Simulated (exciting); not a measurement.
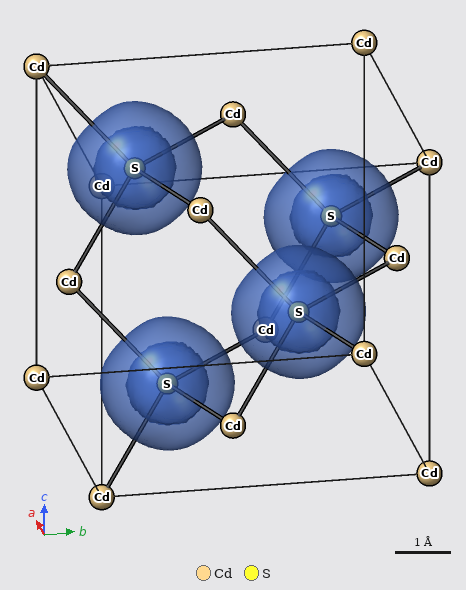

*CdS. Isosurface of the electron localisation function at 0.7 (blue), seen at an oblique angle. Only the valence region is drawn (cores and ρ < 0.01 e/Å³ removed). Sticks mark near contacts.*

Space group F-43m.

Level of theory: exciting, Kohn-Sham DFT of a periodic cell, Xalpha, all-electron LAPW+lo, shipped species files.

The calculation treats all electrons.

The calculation's input:

```
import subprocess
import xml.etree.ElementTree as ET
from ase.io import read
from ase.units import Bohr

atoms = read("POSCAR")
rmt = {'Cd': 2.3, 'S': 1.9}  # bohr
tasks = """
<groundstate do="fromscratch" ngridk="8 8 8" rgkmax="7.5" gmaxvr="14" lmaxapw="10" lmaxmat="10" lmaxvr="8" xctype="LDA_XALPHA" stype="Gaussian" swidth="0.00183747" nempty="10" ValenceRelativity="iora*" epsengy="1e-05" epspot="1e-05" maxscl="60" tforce="true" outputlevel="normal"/>
<properties>
  <chargedensityplot>
    <plot3d>
      <box grid="22 22 22">
        <origin coord="0 0 0"/>
        <point coord="1 0 0"/>
        <point coord="0 1 0"/>
        <point coord="0 0 1"/>
      </box>
    </plot3d>
  </chargedensityplot>
  <elfplot>
    <plot3d>
      <box grid="22 22 22">
        <origin coord="0 0 0"/>
        <point coord="1 0 0"/>
        <point coord="0 1 0"/>
        <point coord="0 0 1"/>
      </box>
    </plot3d>
  </elfplot>
  <exccplot>
    <plot3d>
      <box grid="22 22 22">
        <origin coord="0 0 0"/>
        <point coord="1 0 0"/>
        <point coord="0 1 0"/>
        <point coord="0 0 1"/>
      </box>
    </plot3d>
  </exccplot>
</properties>
"""

root = ET.Element("input")
ET.SubElement(root, "title").text = "CdS"
structure = ET.SubElement(root, "structure", speciespath="./", tshift="false")
crystal = ET.SubElement(structure, "crystal", scale="1.0")
for vector in atoms.cell / Bohr:
    ET.SubElement(crystal, "basevect").text = " ".join(f"{x:.12f}" for x in vector)
symbols = atoms.get_chemical_symbols()
for element in dict.fromkeys(symbols):
    species = ET.SubElement(structure, "species", speciesfile=element + ".xml", rmt=str(rmt[element]))
    for symbol, position in zip(symbols, atoms.get_scaled_positions(wrap=False)):
        if symbol == element:
            ET.SubElement(species, "atom", coord=" ".join(f"{x:.12f}" for x in position))
root.extend(ET.fromstring("<tasks>" + tasks + "</tasks>"))
ET.indent(root)
ET.ElementTree(root).write("input.xml")
subprocess.run(["exciting_smp"], check=True)
```

Launched as:

```sh
OMP_NUM_THREADS=1 python run_exciting.py
```

Below, planes, directions and counts refer to the conventional cell (a = 6.11 Å, b = 6.11 Å, c = 6.11 Å, α = 90.00°, β = 90.00°, γ = 90.00°).

Where are the electrons localised?

The surface consists of four regions wrapped around S (the valence shell of each), counted in one cell of 8 atoms. Any copies at cell faces, edges or corners count once.

Values along the shortest contacts:
Cd–S (2.65 Å): the ELF peaks at about 0.85 in the valence shell of S, 0.9 Å from its nucleus, and drops to about 0.15 between the two atoms.

The Xalpha single point behind this (2 atoms in its input) took 4.5 min on one thread of Intel Xeon Platinum 8259CL (Skylake/Cascade Lake). The host was shared with other jobs.
